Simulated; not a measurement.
# Single-point calculation, with input and output: GaBrCl₂

System: GaBrCl₂.
Method: RHF-CCSD(T), frozen core/def2-TZVPP.

The geometry comes from this level: PBE0-D4/def2-TZVP.

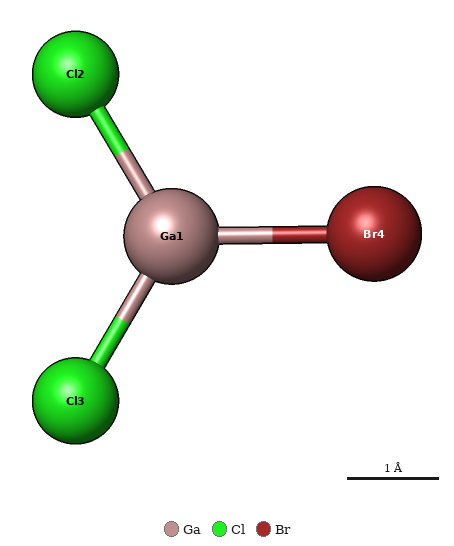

*The input geometry (ball-and-stick view, seen on its broad side; atoms are numbered from 1 in the order of the input). Sticks mark near contacts.*

Bond lengths as drawn: Br–Ga 2.25 Å and Cl–Ga 2.11 Å.

Input
```yaml
crystal:
  periodic: [false, false, false]
  atoms:
    - {symbol: Ga, position_ang: [-0.530172, -0.693376, 0.205053]}
    - {symbol: Cl, position_ang: [0.483271, -1.908155, -1.198173]}
    - {symbol: Cl, position_ang: [-2.231335, 0.399342, -0.414468]}
    - {symbol: Br, position_ang: [0.194085, -0.565226, 2.336427]}
basis:
  gaussian: {orbitals: def2-TZVPP}
correlation: {method: ccsd_t}
```

Run as:
```bash
dft run in.yaml --threads 8 --pin off --events-out ev --progress --plain --max-ram 19148MiB
```

Output
```
Functional definition: HF
  name "HF"
  cite "Fock, Z. Phys. 61, 126 (1930) doi:10.1007/BF01340294"
  parent pbe
  exchange = exact_x
  correlation = 0
1148 factors; integrals over basis functions are off by at most 9.2e-4 eV
mean field evaluation 1: about -147344.8736 eV, gradient 2.1e1 eV
mean field evaluation 2: about -147344.9869 eV, gradient 2.1e1 eV
mean field evaluation 4: about -147346.3095 eV, gradient 2.3e0 eV
mean field evaluation 8: about -147346.3323 eV, gradient 5.0e-2 eV
mean field evaluation 16: about -147345.7956 eV, gradient 1.5e1 eV
mean field -147346.33228351 eV, -5414.8778364877 hartree, gradient 1.6e-6 eV, S^2 0.000000; 0 other end points of the search recorded, 0 dependent functions left out
28 core orbitals not correlated: weight in the atoms' cores, before any rotation towards them, 1.000 or more for the frozen orbitals, at most 0.000 for the correlated occupied ones
reference -147346.33228351 eV, -5414.8778364877 hartree; 22, 22 occupied and 130, 130 virtual orbitals, 1148 factors
second order -23.31611094 eV of doubles, -0.00000000 eV of singles
cycle   1  -23.41172035 eV  change   -9.6e-2 eV  update   1.0e-1
cycle   2  -23.99245778 eV  change   -5.8e-1 eV  update   2.8e-2
cycle   3  -24.07635915 eV  change   -8.4e-2 eV  update   1.4e-2
cycle   4  -24.05991944 eV  change    1.6e-2 eV  update   3.1e-3
cycle   5  -24.05942425 eV  change    5.0e-4 eV  update   1.1e-3
cycle   6  -24.05953664 eV  change   -1.1e-4 eV  update   2.8e-4
cycle   7  -24.05938315 eV  change    1.5e-4 eV  update   8.7e-5
cycle   8  -24.05942059 eV  change   -3.7e-5 eV  update   2.5e-5
```

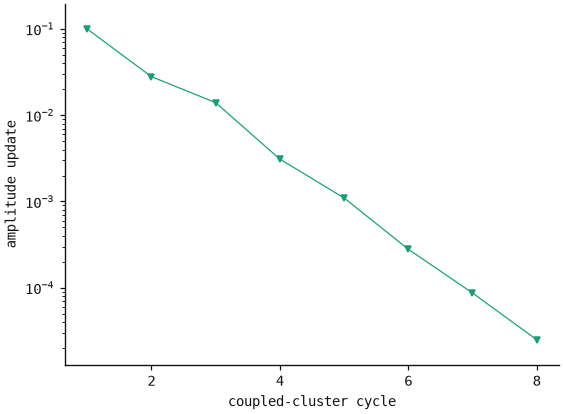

*Convergence of the coupled-cluster equations: amplitude update against the coupled-cluster cycle.*

The residual falls at every step.

```
perturbative correction -0.99536667 eV, -0.0365790505 hartree
Total energy: -147371.38707077 eV, -5415.7985829370 hartree
```

Results in brief

| quantity | value |
| --- | --- |
| outcome | converged |
| total energy | −147371.3871 eV |
| mean-field energy | −147346.3323 eV |
| CCSD correlation | −24.0594 eV |
| (T) correction | −0.9954 eV |
| T1 diagnostic | 0.010 |
| SCF solution under orbital rotations | stable |
| hardware | 8 threads of Intel Xeon, 31 GiB of memory available, shared host |
| wall time | 6.5 s (CPU time 48 s) |
| peak memory | 1.2 GiB |
